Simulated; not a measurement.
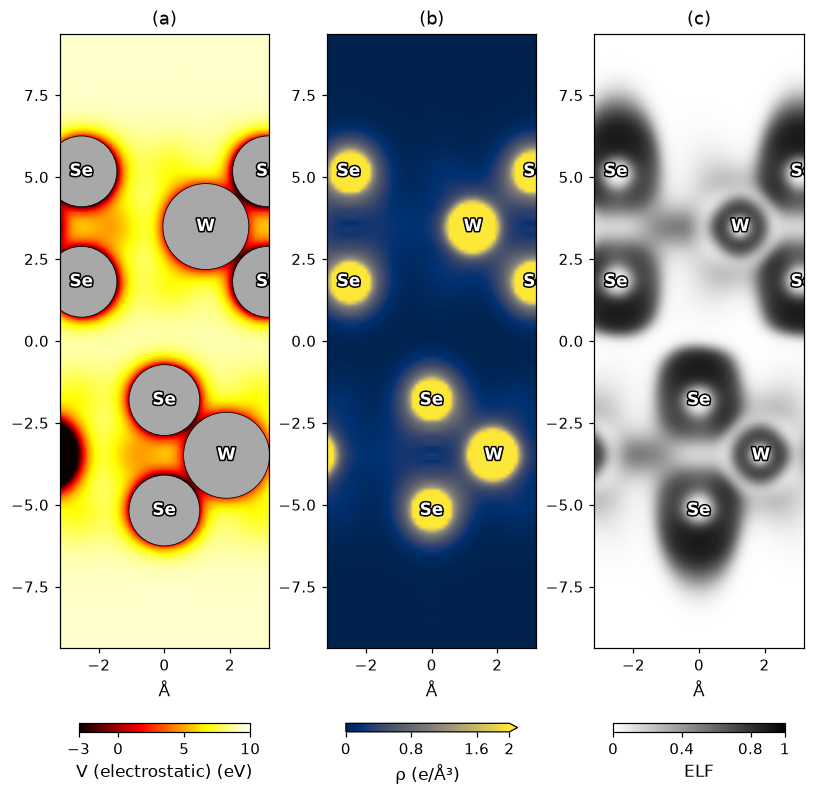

The picture shows: WSe2 (slab). (a) electrostatic potential energy of an electron; (b) valence electron density; (c) ELF on the (110) plane of the calculation cell, a cut from vacuum to vacuum. Grey discs cover the atomic cores in the potential map.

A point of a scan over the structure, not its minimum; PAW files of the earlier set (soft_1).

Theory: DFT PBE+D3(BJ), scalar-relativistic, plane waves, PAW.

```
CELL_PARAMETERS angstrom
3.28549 0.00000 0.00000
-1.64275 2.84532 0.00000
0.00000 0.00000 24.23865
ATOMIC_POSITIONS crystal
Se 0.33333 0.66667 0.18565
W 0.66667 0.33333 0.25516
Se 0.33333 0.66667 0.32466
Se 0.88889 0.11111 0.47360
W 0.55556 0.44444 0.54310
Se 0.88889 0.11111 0.61260
```

Describe what can be read from this map.

Answer. The plane passes through Se and W nuclei. W–Se (2.54 Å): the density is about 0.55 e/Å³ at the midpoint; the ELF is about 0.55 at the midpoint. The density dies away to nearly zero in the vacuum. The features right at W lie inside the PAW spheres, where the map follows smoothed inner orbitals and isn't to be read closely. Outside the cores the potential energy rises away from the atoms and is highest in the vacuum; its zero is arbitrary.

Does the calculation make it a metal, or give it a gap?

Answer. It is gapped, with a Kohn–Sham gap of 1.6 eV on the k-point mesh, an upper bound to the gap of this method.

Timing: the PBE+D3(BJ) single point behind this (6 atoms in its input) took 40 s of wall time on 2 threads of Arm Neoverse N1, with a peak memory of 0.59 GiB. Launch command: `dft run input.yaml --threads 2 --pin off --max-ram 6144MiB --backend cpu --events-out ev --progress --plain --runs-dir out`. The host was shared, so the time is rough. The program was a development build.
